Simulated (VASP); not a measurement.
# KF: band edges, masses and strain, part 7 of 7

Aim: the gap of KF, the masses at its band edges and their response to strain. The start is a cell from a database of measured crystal structures.

VASP 6.6.1, plane waves and PAW; the level of theory is named at each step.

So far, least gap on mesh and path (eV): step 3 (bands on a dense mesh, PBE) 6.17; step 5 (bands with spin-orbit coupling, PBE, spin-orbit coupling) 6.14; step 8 (bands on the mesh of the strain series, PBE) 6.17; step 10 (bands of the strained cell, strain hydrostatic -0.5 %, PBE) 6.24; step 16 (bands of the strained cell, strain along x 0.5 %, PBE) 6.14.

**18. Orbitals for bands with HSE06**

This step: PBE; plane waves and PAW (K_sv, F) (VASP 6.6.1).

The hybrid starts from PBE orbitals, which saves many expensive cycles.

Contents of INCAR:

```
SYSTEM = KF
PREC = Accurate
ENCUT = 520
EDIFF = 1E-05
NELM = 100
ISMEAR = 0
SIGMA = 0.02
LREAL = .FALSE.
ALGO = Normal
GGA = PE
NBANDS = 14
LORBIT = 11
LWAVE = .TRUE.
LCHARG = .FALSE.
KPAR = 4
```

Contents of POSCAR:

```
KF
1.0
    0.0000000000      2.6718500000      2.6718500000
    2.6718500000      0.0000000000      2.6718500000
    2.6718500000      2.6718500000      0.0000000000
K F
1 1
Direct
    0.0000000000      0.0000000000      0.0000000000
    0.5000000000      0.5000000000      0.5000000000
```

Contents of KPOINTS:

```
Automatic mesh
0
Gamma
6 6 6
0 0 0
```

Potentials, in the order of the species: K_sv and F (PBE family, release 64).

Launch:

```
mpirun -np 4 vasp_std
```

Output:

```text
[... set-up lines as in an earlier step ...]
 entering main loop
       N       E                     dE             d eps       ncg     rms          rms(c)
DAV:   1     0.108699950911E+03    0.10870E+03   -0.83476E+03   448   0.111E+03
DAV:   2    -0.507229800302E+01   -0.11377E+03   -0.10499E+03   586   0.301E+02
DAV:   3    -0.942570932687E+01   -0.43534E+01   -0.43341E+01   564   0.524E+01
DAV:   4    -0.955259113800E+01   -0.12688E+00   -0.12687E+00   634   0.797E+00
DAV:   5    -0.955350350564E+01   -0.91237E-03   -0.91236E-03   552   0.794E-01    0.633E+00
DAV:   6    -0.831989711931E+01    0.12336E+01   -0.37441E+00   484   0.158E+01    0.394E+00
DAV:   7    -0.829130908683E+01    0.28588E-01   -0.79096E-02   542   0.241E+00    0.228E+00
DAV:   8    -0.828790399080E+01    0.34051E-02   -0.54066E-02   502   0.241E+00    0.207E-01
DAV:   9    -0.828939953033E+01   -0.14955E-02   -0.49689E-03   544   0.584E-01    0.120E-01
DAV:  10    -0.828986641439E+01   -0.46688E-03   -0.56999E-04   516   0.207E-01    0.605E-02
DAV:  11    -0.829002149502E+01   -0.15508E-03   -0.17330E-04   460   0.105E-01    0.185E-02
DAV:  12    -0.829001529712E+01    0.61979E-05   -0.25562E-05   574   0.445E-02
   1 F= -.82900153E+01 E0= -.82900153E+01  d E =-.158310E-12
 writing wavefunctions
```

Wall time 4.4 s (4 MPI ranks of AMD EPYC 7R43, shared host); peak memory 0.49 GiB.

OUTCAR, selected parts (step 18):

```text
   k-points           NKPTS =     16   k-points in BZ     NKDIM =     16   number of bands    NBANDS=     14

   NELECT =      16.0000    total number of electrons

 E-fermi :  -2.7157

 k-point     1 :       0.0000    0.0000    0.0000
  band No.  band energies     occupation
    ...
      4     -12.1920      2.00000
      5     -12.1920      2.00000
      6      -2.8067      2.00000
      7      -2.8067      2.00000
      8      -2.8067      2.00000
      9       3.3596      0.00000
     10       7.8747      0.00000
     11       7.8747      0.00000
     12       7.8747      0.00000
     13       9.5468      0.00000
    ...

  Total        0.3497230      0.3497230      0.3497230      0.0000000     -0.0000000      0.0000000
  in kB       14.6881981     14.6881981     14.6881981      0.0000000     -0.0000000      0.0000000
  external PRESSURE =      14.6881981 kB  Pullay stress =       0.0000000 kB

  FREE ENERGIE OF THE ION-ELECTRON SYSTEM (eV)
  ---------------------------------------------------
  free  energy   TOTEN  =        -8.2900152971 eV

  energy  without entropy=       -8.2900152971  energy(sigma->0) =       -8.29001530

[... 8 parts as in an earlier step ...]

[... 9 further parts left out ...]
```

This step gave:

```yaml
scf_cycles: 12
bands: 14
irreducible_k_points: 16
symmetry_operations: 48
free_energy_toten: -8.290 eV
fermi_energy: -2.716 eV
pressure: 1.469 GPa
gap_on_the_k_mesh: 6.166 eV
least_direct_gap_on_the_k_mesh: 6.166 eV
```

At this level the gap is 6.17 eV on the k-mesh of the self-consistent run, which can miss the band edges.

**19. Bands with HSE06**

This step: HSE06; plane waves and PAW (K_sv, F) (VASP 6.6.1).

A quarter of screened exact exchange corrects much of the semilocal gap error; its cost forces a coarser mesh.

Contents of INCAR:

```
SYSTEM = KF
PREC = Accurate
ENCUT = 520
EDIFF = 1E-06
NELM = 100
ISMEAR = 0
SIGMA = 0.02
LREAL = .FALSE.
ALGO = Normal
LHFCALC = .TRUE.
AEXX = 0.25
GGA = PE
HFSCREEN = 0.2
LASPH = .TRUE.
NBANDS = 14
PRECFOCK = Fast
LORBIT = 11
LWAVE = .FALSE.
LCHARG = .FALSE.
KPAR = 4
ISIF = 2
```

POSCAR is that of step 18.

KPOINTS is that of step 18.

Contents of KPOINTS_OPT:

```
Line mode
8
Line-mode
Reciprocal
  0.00000000   0.00000000   0.00000000 GAMMA
  0.50000000   0.00000000   0.50000000 X

  0.50000000   0.00000000   0.50000000 X
  0.50000000   0.25000000   0.75000000 W

  0.50000000   0.25000000   0.75000000 W
  0.37500000   0.37500000   0.75000000 K

  0.37500000   0.37500000   0.75000000 K
  0.00000000   0.00000000   0.00000000 GAMMA

  0.00000000   0.00000000   0.00000000 GAMMA
  0.50000000   0.50000000   0.50000000 L

  0.50000000   0.50000000   0.50000000 L
  0.62500000   0.25000000   0.62500000 U

  0.62500000   0.25000000   0.62500000 U
  0.50000000   0.25000000   0.75000000 W

  0.50000000   0.25000000   0.75000000 W
  0.50000000   0.50000000   0.50000000 L

  0.50000000   0.50000000   0.50000000 L
  0.37500000   0.37500000   0.75000000 K

  0.62500000   0.25000000   0.62500000 U
  0.50000000   0.00000000   0.50000000 X
```

The run starts from files that an earlier step left in the folder.

Launch:

```
mpirun -np 4 vasp_std
```

Output:

```text
[banner, memory and clock lines left out]
running    4 mpi-ranks, on    1 nodes
 distrk:  each k-point on    1 cores,    4 groups
 distr:  one band on    1 cores,    1 groups

 POSCAR found type information on POSCAR K F
 POSCAR found :  2 types and       2 ions
 LDA part: xc-table for (Slater+PW92), standard interpolation
 found WAVECAR, reading the header
 POSCAR, INCAR and KPOINTS ok, starting setup
 FFT: planning ... GRIDC
 FFT: planning ... GRID_SOFT
 FFT: planning ... GRID
 reading WAVECAR
 the WAVECAR file was read successfully
 initial charge from wavefunction
 entering main loop
       N       E                     dE             d eps       ncg     rms          rms(c)
DAV:   1    -0.998687052907E+01   -0.99869E+01   -0.15169E-01   494   0.520E+00    0.145E+00
DAV:   2    -0.998209081850E+01    0.47797E-02   -0.17080E-02   580   0.125E+00    0.757E-01
DAV:   3    -0.998157014883E+01    0.52067E-03   -0.29835E-03   520   0.453E-01    0.404E-01
DAV:   4    -0.998135922091E+01    0.21093E-03   -0.18520E-04   614   0.132E-01    0.234E-01
DAV:   5    -0.998126313872E+01    0.96082E-04   -0.12552E-04   520   0.101E-01    0.138E-01
DAV:   6    -0.998123774176E+01    0.25397E-04   -0.12992E-05   490   0.395E-02    0.810E-02
DAV:   7    -0.998122874421E+01    0.89975E-05   -0.37812E-06   490   0.207E-02    0.475E-02
DAV:   8    -0.998122653170E+01    0.22125E-05   -0.17122E-06   460   0.133E-02    0.284E-02
DAV:   9    -0.998122605364E+01    0.47806E-06   -0.57622E-07   320   0.822E-03
   1 F= -.99812261E+01 E0= -.99812261E+01  d E =-.230861E-14
 Start KPOINTS_OPT (optional k-point list driver)
k-point batch [1-16\80]
       N       E                     dE             ncg
DAV:   1    -0.141246090522E+04   -0.86828E+04      448
DAV:   2    -0.348715303277E+04   -0.20747E+04      550
DAV:   3    -0.360487215799E+04   -0.11772E+03      556
DAV:   4    -0.360827136892E+04   -0.33992E+01      726
DAV:   5    -0.360832488768E+04   -0.53519E-01      586
DAV:   6    -0.360832585182E+04   -0.96414E-03      726
DAV:   7    -0.360832587633E+04   -0.24511E-04      514
DAV:   8    -0.360832587660E+04   -0.26621E-06      392
[...]
k-point batch [65-80\80]
       N       E                     dE             ncg
DAV:   1    -0.142756261286E+04   -0.11081E+05      448
DAV:   2    -0.350633808999E+04   -0.20788E+04      526
DAV:   3    -0.361860969868E+04   -0.11227E+03      622
DAV:   4    -0.362243799285E+04   -0.38283E+01      744
DAV:   5    -0.362250989587E+04   -0.71903E-01      640
DAV:   6    -0.362251133192E+04   -0.14360E-02      744
DAV:   7    -0.362251137307E+04   -0.41156E-04      546
DAV:   8    -0.362251137353E+04   -0.45790E-06      458
```

Elapsed: 17 min, on 4 MPI ranks; peak memory 1.2 GiB; 65 min of CPU time.

From OUTCAR (step 19):

```text
   k-points           NKPTS =     16   k-points in BZ     NKDIM =    216   number of bands    NBANDS=     14

   NELECT =      16.0000    total number of electrons

  exchange ACFDT corr.  =         0.00000000  see jH, gK, PRB 81, 115126

 E-fermi :  -4.3067

 k-point     1 :       0.0000    0.0000    0.0000
  band No.  band energies     occupation
    ...
      4     -13.9405      2.00000
      5     -13.9405      2.00000
      6      -4.4067      2.00000
      7      -4.4066      2.00000
      8      -4.4066      2.00000
      9       3.7803      0.00000
     10       8.6319      0.00000
     11       8.6319      0.00000
     12       8.6319      0.00000
     13      10.4725      0.00000
    ...

  Total        0.1353710      0.1353710      0.1353710     -0.0000000      0.0000000     -0.0000000
  in kB        5.6855155      5.6855155      5.6855155     -0.0000000      0.0000000     -0.0000000
  external PRESSURE =       5.6855155 kB  Pullay stress =       0.0000000 kB

 POSITION                                       TOTAL-FORCE (eV/Angst)
 -----------------------------------------------------------------------------------
      0.00000      0.00000      0.00000         0.000000     -0.000000      0.000000
      2.67185      2.67185      2.67185        -0.000000      0.000000     -0.000000
 -----------------------------------------------------------------------------------
    total drift:                               -0.000000     -0.000000     -0.000000

  FREE ENERGIE OF THE ION-ELECTRON SYSTEM (eV)
  ---------------------------------------------------
  free  energy   TOTEN  =        -9.9812260536 eV

  energy  without entropy=       -9.9812260536  energy(sigma->0) =       -9.98122605

[... 7 parts as in an earlier step ...]

[... 9 further parts left out ...]
```

The PAW data sets were made with PBE, which is usual practice but a small mismatch for other functionals.

This step gave:

```
SCF cycles                        : 9
free energy (TOTEN)               : -9.981 eV
Fermi energy                      : -4.307 eV
pressure                          : 0.5686 GPa
least gap on mesh and path        : 8.186 eV
least direct gap on mesh and path : 8.187 eV
```

Electronic bands along the path, in eV, zero at the valence-band top; v1 is the highest filled band, c1 the lowest empty one:

| point | v3 | v2 | v1 | c1 | c2 | c3 | c4 |
| --- | --- | --- | --- | --- | --- | --- | --- |
| Γ | 0.00 | 0.00 | 0.00 | 8.19 | 13.04 | 13.04 | 13.04 |
| X | -0.20 | -0.05 | -0.05 | 10.34 | 12.65 | 13.95 | 16.28 |
| W | -0.41 | -0.15 | -0.15 | 11.92 | 11.92 | 13.63 | 15.95 |
| K | -0.33 | -0.20 | -0.18 | 11.11 | 12.93 | 13.47 | 16.25 |
| Γ | 0.00 | 0.00 | 0.00 | 8.19 | 13.04 | 13.04 | 13.04 |
| L | -0.78 | -0.35 | -0.35 | 11.23 | 12.69 | 14.57 | 14.57 |
| U | -0.33 | -0.20 | -0.18 | 11.11 | 12.93 | 13.47 | 16.25 |
| W | -0.41 | -0.15 | -0.15 | 11.92 | 11.92 | 13.63 | 15.95 |
| L | -0.78 | -0.35 | -0.35 | 11.23 | 12.69 | 14.57 | 14.57 |
| K | -0.33 | -0.20 | -0.18 | 11.11 | 12.93 | 13.47 | 16.25 |
| jump to U | -0.33 | -0.20 | -0.18 | 11.11 | 12.93 | 13.47 | 16.25 |
| X | -0.20 | -0.05 | -0.05 | 10.34 | 12.65 | 13.95 | 16.28 |

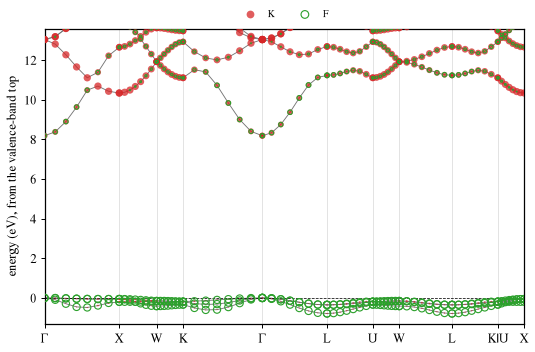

Electronic bands along the path; dots are coloured as in the legend, and their area grows with the weight.

**20. Results**

| Quantity | Value |
| --- | --- |
| gap, PBE | 6.17 eV |
| gap with spin-orbit coupling | 6.14 eV |
| gap, HSE06 without spin-orbit coupling | 8.19 eV |
| electron masses, over edge bands and x, y, z, with spin-orbit coupling | 0.55 to 0.55 electron masses |
| hole masses, over edge bands and x, y, z, with spin-orbit coupling | 1.5 to 15 electron masses |
| mean electronic dielectric constant | 1.98 |

**Reading.** In this Fm-3m structure, which need not be the stable phase, the PBE gap is 6.17 eV and direct. Spin-orbit coupling changes the gap by -0.02 eV. HSE06, on a coarser mesh, gives 8.19 eV, 2.02 eV more. The two step lengths give masses within 3 % of each other, so the edges are near parabolic along x, y and z; other directions were not tested. The strain series leaves spin-orbit coupling out, which changes how the degenerate top splits under uniaxial strain, so those slopes would differ with it. Stretching all axes by 0.5 % moves the gap by -78 meV. Where a small direct gap sets a mass, a semilocal functional that makes the gap too small makes the mass too light; phonons, excitons and temperature are left out.

[Lines on the potential files, build, host, timing and source positions are cut from VASP's logs without a mark.]

[Logs are printed without paths, hosts, clocks, repeated set-up lines and the standing remarks that a program may print on its own settings, such as how far it seeks lower states.]

[Hosts, paths, dates, database ids (printed as entryN), source tags and the programs' standing remarks are cut or masked in the printed files.]

[In band tables of VASP the shares of atoms and orbitals are scaled to a sum of 1 inside the atoms' spheres.]
